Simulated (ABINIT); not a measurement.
# SrCl2: effective mass calculation (part 1 of 3)

SrCl2 (Fm-3m, 3 atoms in the cell), computed with Kohn-Sham DFT of a periodic cell, PBE, unnamed-code PAW PBE default generated set, frozen core, no spin polarisation (ABINIT 10.8.3).

The structure derives from an entry of the Crystallography Open Database.

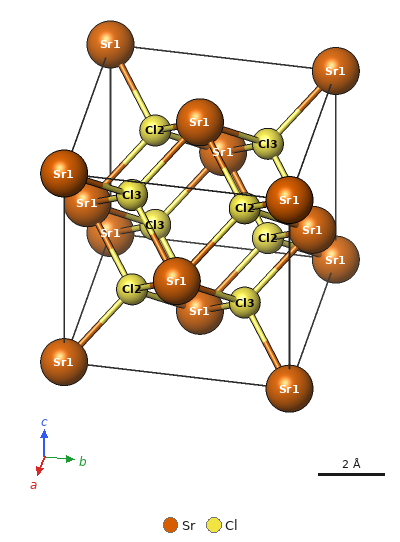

Fig. 1: The structure as given in the input (ball-and-stick view of the cell 4 times as large as that of the calculation, set on its symmetry axes, seen at an oblique angle; atoms are numbered from 1 in the order of the input). Near neighbours in the crystal (not all of them lie inside the picture): Sr has 8 Cl at 3.02 Å; Cl has 4 Sr at 3.02 Å.

## Input file
```
ndtset 3

pp_dirpath "./"
pseudos "Sr.GGA_PBE-dft.xml, Cl.GGA_PBE-dft.xml"

acell 3*1.0 Angstrom
rprim
     0.0000000000     3.4883500000     3.4883500000
     3.4883500000     0.0000000000     3.4883500000
     3.4883500000     3.4883500000     0.0000000000
ntypat 2
znucl 38 17
natom 3
typat 1 2 2
xred
            0.0            0.0            0.0
            3/4            3/4            3/4
            1/4            1/4            1/4

ecut 12.0
pawecutdg 24.0
pawxcdev 0

ixc 11

occopt 1

nstep 80
diemac 6.0

iomode 3
prteig 0
prtebands 0

kptopt1 1
ngkpt1 5 5 5
nshiftk1 1
shiftk1 0.0 0.0 0.0
nband1 12
tolvrs1 1.0e-11
prtden1 1
prtwf1 0

kptopt2 0
nkpt2 2
kpt2
  -0.4000000000 0.4000000000 0.0
  0.0 0.0 0.0
istwfk2 2*1
nband2 18
getden2 1
kptopt3 0
nkpt3 2
kpt3
  -0.4000000000 0.4000000000 0.0
  0.0 0.0 0.0
istwfk3 2*1
nband3 18
getden3 1

iscf2 -2
nbdbuf2 2
tolwfr2 1.0e-20
nstep2 200

iscf3 -3
getwfk3 2
rfelfd3 2
rfdir3 1 1 1
nqpt3 1
qpt3 0.0 0.0 0.0
tolwfr3 1.0e-20
nbdbuf3 2
nstep3 200
efmas3 1
efmas_bands3 12 12 13 13
efmas_calc_dirs3 1
efmas_n_dirs3 5
efmas_dirs3
  1 0 0
  0 1 0
  0 0 1
  1 1 0
  1 1 1
efmas_ntheta3 40
prtwf3 0
prtden3 0
prtpot3 0
```

Hardware: 1 thread of Intel Xeon (Sapphire Rapids), 32 GiB of memory available, shared host.

Command:
```bash
abinit run.abi > log 2>&1
```

## What the program printed
```
.Version 10.8.3 of ABINIT
 DATASET    1 : space group Fm -3 m (#225); Bravais cF (face-center cubic)
================================================================================
 Values of the parameters that define the memory need for DATASET  1.
     intxc =       0    ionmov =       0      iscf =      17    lmnmax =      19
     lnmax =       7     mgfft =      30  mpssoang =       3    mqgrid =    3001
     natom =       3  nloc_mem =       2    nspden =       1   nspinor =       1
    nsppol =       1      nsym =      48    n1xccc =       1    ntypat =       2
    occopt =       1   xclevel =       2
       mpw =        1149          nfft =       27000          nkpt =          10
 PAW method is used; the additional fine FFT grid is defined by:
   mgfftf=        45    nfftf =     91125
================================================================================
================================================================================

 DATASET    2 : space group Fm -3 m (#225); Bravais cF (face-center cubic)
================================================================================
 Values of the parameters that define the memory need for DATASET  2.
     intxc =       0    ionmov =       0      iscf =      -2    lmnmax =      19
     lnmax =       7     mgfft =      30  mpssoang =       3    mqgrid =    3001
     natom =       3  nloc_mem =       2    nspden =       1   nspinor =       1
    nsppol =       1      nsym =      48    n1xccc =       1    ntypat =       2
    occopt =       1   xclevel =       2
       mpw =        1144          nfft =       27000          nkpt =           2
 PAW method is used; the additional fine FFT grid is defined by:
   mgfftf=        45    nfftf =     91125
================================================================================
================================================================================

 DATASET    3 : space group Fm -3 m (#225); Bravais cF (face-center cubic)
================================================================================
 Values of the parameters that define the memory need for DATASET  3 (RF).
     intxc =       0      iscf =      -3    lmnmax =      19     lnmax =       7
     mgfft =      30  mpssoang =       3    mqgrid =    3001     natom =       3
  nloc_mem =       2    nspden =       1   nspinor =       1    nsppol =       1
      nsym =      48    n1xccc =       1    ntypat =       2    occopt =       1
   xclevel =       2
      nfft =       27000          nkpt =           2
================================================================================
================================================================================

--------------------------------------------------------------------------------
------------- Echo of variables that govern the present computation ------------
--------------------------------------------------------------------------------
 -outvars: echo values of preprocessed input variables --------
            acell      1.8897261259E+00  1.8897261259E+00  1.8897261259E+00 Bohr
              amu      8.76200000E+01  3.54527000E+01
           diemac      6.00000000E+00
             ecut      1.20000000E+01 Hartree
           getden1          0
           getden2          1
           getden3          1
           getwfk1          0
           getwfk2          0
           getwfk3          2
             iscf1         17
             iscf2         -2
             iscf3         -3
              ixc          11
           jdtset        1    2    3
           kptopt1          1
           kptopt2          0
           kptopt3          0
         kptrlatt        5    0    0      0    5    0      0    0    5
          kptrlen1     4.66126638E+01
          kptrlen2     3.00000000E+01
          kptrlen3     3.00000000E+01
            natom           3
            nband1         12
            nband2         18
            nband3         18
           nbdbuf1          0
           nbdbuf2          2
           nbdbuf3          2
           ndtset           3
            ngfft          30      30      30
          ngfftdg          45      45      45
             nkpt1         10
             nkpt2          2
             nkpt3          2
             nqpt1          0
             nqpt2          0
             nqpt3          1
            nstep1         80
            nstep2        200
            nstep3        200
             nsym          48
           ntypat           2
        optdriver1          0
        optdriver2          0
        optdriver3          1
        pawecutdg      2.40000000E+01 Hartree
         pawxcdev           0
           prtden1          1
           prtden2          1
           prtden3          0
        prtebands           0
           prteig           0
            prtwf1          0
            prtwf2          1
            prtwf3          0
           rfelfd1          0
           rfelfd2          0
           rfelfd3          2
            rprim      0.0000000000E+00  3.4883500000E+00  3.4883500000E+00
                       3.4883500000E+00  0.0000000000E+00  3.4883500000E+00
                       3.4883500000E+00  3.4883500000E+00  0.0000000000E+00
           shiftk1     0.00000000E+00  0.00000000E+00  0.00000000E+00
           shiftk2     5.00000000E-01  5.00000000E-01  5.00000000E-01
           shiftk3     5.00000000E-01  5.00000000E-01  5.00000000E-01
          spgroup         225
           tolvrs1     1.00000000E-11
           tolvrs2     0.00000000E+00
           tolvrs3     0.00000000E+00
           tolwfr1     0.00000000E+00
           tolwfr2     1.00000000E-20
           tolwfr3     1.00000000E-20
            typat      1  2  2
           useylm           1
           xangst      0.0000000000E+00  0.0000000000E+00  0.0000000000E+00
                       5.2325250000E+00  5.2325250000E+00  5.2325250000E+00
                       1.7441750000E+00  1.7441750000E+00  1.7441750000E+00
            xcart      0.0000000000E+00  0.0000000000E+00  0.0000000000E+00
                       9.8880391970E+00  9.8880391970E+00  9.8880391970E+00
                       3.2960130657E+00  3.2960130657E+00  3.2960130657E+00
             xred      0.0000000000E+00  0.0000000000E+00  0.0000000000E+00
                       7.5000000000E-01  7.5000000000E-01  7.5000000000E-01
                       2.5000000000E-01  2.5000000000E-01  2.5000000000E-01
            znucl       38.00000   17.00000

================================================================================

 chkinp: Checking input parameters for consistency, jdtset=   1.

 chkinp: Checking input parameters for consistency, jdtset=   2.

 chkinp: Checking input parameters for consistency, jdtset=   3.

================================================================================
== DATASET  1 ==================================================================

--- !DatasetInfo
iteration_state: {dtset: 1, }
dimensions: {natom: 3, nkpt: 10, mband: 12, nsppol: 1, nspinor: 1, nspden: 1, mpw: 1149, }
cutoff_energies: {ecut:  12.0, pawecutdg:  24.0, }
electrons: {nelect:   2.40000000E+01, charge:   0.00000000E+00, occopt:   1.00000000E+00, tsmear:   1.00000000E-02, }
meta: {optdriver: 0, ionmov: 0, optcell: 0, iscf: 17, paral_kgb: 0, }
...

 Exchange-correlation functional for the present dataset will be:
  GGA: Perdew-Burke-Ernzerhof functional - ixc=11
  J.P.Perdew, K.Burke, M.Ernzerhof, PRL 77, 3865 (1996)

 Real(R)+Recip(G) space primitive vectors, cartesian coordinates (Bohr,Bohr^-1):
 R(1)=  0.0000000  6.5920261  6.5920261  G(1)= -0.0758492  0.0758492  0.0758492
 R(2)=  6.5920261  0.0000000  6.5920261  G(2)=  0.0758492 -0.0758492  0.0758492
 R(3)=  6.5920261  6.5920261  0.0000000  G(3)=  0.0758492  0.0758492 -0.0758492
 Unit cell volume ucvol=  5.7291047E+02 bohr^3
 Angles (23,13,12)=  6.00000000E+01  6.00000000E+01  6.00000000E+01 degrees

 Coarse grid specifications (used for wave-functions):

 getcut: wavevector=  0.0000  0.0000  0.0000  ngfft=  30  30  30
         ecut(hartree)=     12.000   => boxcut(ratio)=   2.06592

 Fine grid specifications (used for densities):

 getcut: wavevector=  0.0000  0.0000  0.0000  ngfft=  45  45  45
         ecut(hartree)=     24.000   => boxcut(ratio)=   2.14017

--- Pseudopotential description ------------------------------------------------
- pspini: atom type   1  psp file is ./Sr.GGA_PBE-dft.xml
 Pseudopotential format is: paw10
 basis_size (lnmax)=  7 (lmn_size= 19), orbitals=   0   0   0   1   1   2   2
 Spheres core radius: rc_sph= 2.63805767
 Shapefunction is NUMERIC type: directly read from atomic data file
 Radius for shape functions =  2.63805767
 Compensation charge density is not taken into account in XC energy/potential

- pspini: atom type   2  psp file is ./Cl.GGA_PBE-dft.xml
 Pseudopotential format is: paw10
 basis_size (lnmax)=  6 (lmn_size= 18), orbitals=   0   0   1   1   2   2
 Spheres core radius: rc_sph= 2.42073917
 Shapefunction is NUMERIC type: directly read from atomic data file
 Radius for shape functions =  2.42073917
 Compensation charge density is not taken into account in XC energy/potential

   1.08264990E+03                                ecore*ucvol(ha*bohr**3)
--------------------------------------------------------------------------------

================================================================================

--- !BeginCycle
iteration_state: {dtset: 1, }
solver: {iscf: 17, nstep: 80, nline: 4, wfoptalg: 10, }
tolerances: {tolvrs: 1.00E-11, }
...

     iter   Etot(hartree)      deltaE(h)  residm     nres2
 ETOT  1  -61.482508169713    -6.148E+01 1.188E-01 1.711E+00
 ETOT  2  -61.559453931044    -7.695E-02 3.837E-06 4.325E-01
 ETOT  3  -61.559831454511    -3.775E-04 4.795E-06 1.207E-01
 ETOT  4  -61.560669137064    -8.377E-04 9.590E-07 3.235E-03
 ETOT  5  -61.560754705514    -8.557E-05 9.927E-08 8.537E-04
 ETOT  6  -61.560821408449    -6.670E-05 1.044E-08 5.813E-05
 ETOT  7  -61.560825638918    -4.230E-06 9.069E-09 4.652E-06
 ETOT  8  -61.560826084220    -4.453E-07 1.168E-09 1.269E-06
 ETOT  9  -61.560826101897    -1.768E-08 2.257E-10 1.250E-07
 ETOT 10  -61.560826101635     2.617E-10 2.371E-11 2.278E-09
 ETOT 11  -61.560826101718    -8.296E-11 6.030E-13 4.467E-10
 ETOT 12  -61.560826101716     2.061E-12 1.196E-13 5.460E-12

 At SCF step   12       nres2   =  5.46E-12 < tolvrs=  1.00E-11 =>converged.

 Cartesian components of stress tensor (hartree/bohr^3)
  sigma(1 1)= -2.95194313E-05  sigma(3 2)=  0.00000000E+00
  sigma(2 2)= -2.95194313E-05  sigma(3 1)=  0.00000000E+00
  sigma(3 3)= -2.95194313E-05  sigma(2 1)=  0.00000000E+00

--- !ResultsGS
iteration_state: {dtset: 1, }
comment   : Summary of ground state results
lattice_vectors:
- [  0.0000000,   6.5920261,   6.5920261, ]
- [  6.5920261,   0.0000000,   6.5920261, ]
- [  6.5920261,   6.5920261,   0.0000000, ]
lattice_lengths: [   9.32253,    9.32253,    9.32253, ]
lattice_angles: [ 60.000,  60.000,  60.000, ] # degrees, (23, 13, 12)
lattice_volume:   5.7291047E+02
convergence: {deltae:  2.061E-12, res2:  5.460E-12, residm:  1.196E-13, diffor: null, }
etotal    :  -6.15608261E+01
entropy   :   0.00000000E+00
fermie    :   3.26038736E-02
cartesian_stress_tensor: # hartree/bohr^3
- [ -2.95194313E-05,   0.00000000E+00,   0.00000000E+00, ]
- [  0.00000000E+00,  -2.95194313E-05,   0.00000000E+00, ]
- [  0.00000000E+00,   0.00000000E+00,  -2.95194313E-05, ]
pressure_GPa:   8.6849E-01
xred      :
- [  0.0000E+00,   0.0000E+00,   0.0000E+00, Sr]
- [  7.5000E-01,   7.5000E-01,   7.5000E-01, Cl]
- [  2.5000E-01,   2.5000E-01,   2.5000E-01, Cl]
cartesian_forces: # hartree/bohr
- [  2.65931020E-32,   2.65931020E-32,  -2.65931020E-32, ]
- [ -2.12744816E-31,   1.06372408E-31,   2.12744816E-31, ]
- [  1.86151714E-31,  -1.32965510E-31,  -1.86151714E-31, ]
force_length_stats: {min:   4.60606038E-32, max:   3.19117224E-31, mean:   2.20036532E-31, }
...

 Integrated electronic density in atomic spheres:
 ------------------------------------------------
 Atom  Sphere_radius  Integrated_density
    1        2.63806          7.95665656
    2        2.42074          6.27352820
    3        2.42074          6.27352820

================================================================================

 ----iterations are completed or convergence reached----

 Mean square residual over all n,k,spin=   18.747E-15; max=  11.956E-14
 reduced coordinates (array xred) for    3 atoms
       0.000000000000      0.000000000000      0.000000000000
       0.750000000000      0.750000000000      0.750000000000
       0.250000000000      0.250000000000      0.250000000000
 rms dE/dt=  1.0518E-30; max dE/dt=  2.1036E-30; dE/dt below (all hartree)
    1       0.000000000000      0.000000000000      0.000000000000
    2      -0.000000000000      0.000000000000      0.000000000000
    3       0.000000000000      0.000000000000      0.000000000000

 cartesian coordinates (angstrom) at end:
    1      0.00000000000000     0.00000000000000     0.00000000000000
    2      5.23252500000000     5.23252500000000     5.23252500000000
    3      1.74417500000000     1.74417500000000     1.74417500000000

 cartesian forces (hartree/bohr) at end:
    1      0.00000000000000     0.00000000000000    -0.00000000000000
    2     -0.00000000000000     0.00000000000000     0.00000000000000
    3      0.00000000000000    -0.00000000000000    -0.00000000000000
 frms,max,avg= 1.4565642E-31 2.1274482E-31   0.000E+00  0.000E+00  0.000E+00 h/b

 cartesian forces (eV/Angstrom) at end:
    1      0.00000000000000     0.00000000000000    -0.00000000000000
    2     -0.00000000000000     0.00000000000000     0.00000000000000
    3      0.00000000000000    -0.00000000000000    -0.00000000000000
 frms,max,avg= 7.4899542E-30 1.0939778E-29   0.000E+00  0.000E+00  0.000E+00 e/A
 length scales=  1.889726125908  1.889726125908  1.889726125908 bohr
              =  1.000000000000  1.000000000000  1.000000000000 angstroms
 Fermi (or HOMO) energy (hartree) =   0.03260   Average Vxc (hartree)=  -0.30848
 Eigenvalues (hartree) for nkpt=  10  k points:
 kpt#   1, nband= 12, wtk=  0.00800, kpt=  0.0000  0.0000  0.0000 (reduced coord)
  -1.17107   -0.50941   -0.50941   -0.50941   -0.45355   -0.42238   -0.04267   -0.04267
  -0.04267    0.02287    0.02287    0.02287
 prteigrs : prtvol=0 or 1, do not print more k-points.

--- !EnergyTerms
iteration_state     : {dtset: 1, }
comment             : Components of total free energy in Hartree
kinetic             :  2.08976310661553E+01
hartree             :  1.19479188371849E+01
xc                  : -1.42988177097124E+01
Ewald energy        : -4.69938437862011E+01
psp_core            :  1.88973664606058E+00
local_psp           : -4.53308521896957E+01
PAW spherical_terms :  1.03273990876613E+01
total_energy        : -6.15608280485472E+01
total_energy_eV     : -1.67515546965144E+03
...

--- !EnergyTermsDC
iteration_state     : {dtset: 1, }
comment             : '"Double-counting" decomposition of free energy'
band_energy         : -7.29052688992937E+00
Ewald energy        : -4.69938437862011E+01
psp_core            :  1.88973664606058E+00
xc_dc               : -1.12512905283162E+01
PAW spherical_terms :  2.08509845667031E+00
total_energy_dc     : -6.15608261017157E+01
total_energy_dc_eV  : -1.67515541667545E+03
...

--- !EnergyTermsWithPAWCore
iteration_state     : {dtset: 1, }
comment             : 'Components of total free energy, including PAW core contributions'
Total energy        : -4.04728402034687E+03
Total energy DC     : -4.04728401840004E+03
Total energy (eV)   : -1.10132208724845E+05
Total energy DC (eV): -1.10132208671869E+05
...

 Cartesian components of stress tensor (hartree/bohr^3)
  sigma(1 1)= -2.95194313E-05  sigma(3 2)=  0.00000000E+00
  sigma(2 2)= -2.95194313E-05  sigma(3 1)=  0.00000000E+00
  sigma(3 3)= -2.95194313E-05  sigma(2 1)=  0.00000000E+00

-Cartesian components of stress tensor (GPa)         [Pressure=  8.6849E-01 GPa]
- sigma(1 1)= -8.68491655E-01  sigma(3 2)=  0.00000000E+00
- sigma(2 2)= -8.68491655E-01  sigma(3 1)=  0.00000000E+00
- sigma(3 3)= -8.68491655E-01  sigma(2 1)=  0.00000000E+00

================================================================================
== DATASET  2 ==================================================================
```

Cost: the ABINIT run behind this (3 atoms in its input) took 39 s (wall time) on one thread of Intel Xeon Platinum 8488C (Sapphire Rapids). The machine was shared with other jobs, which can slow a run.
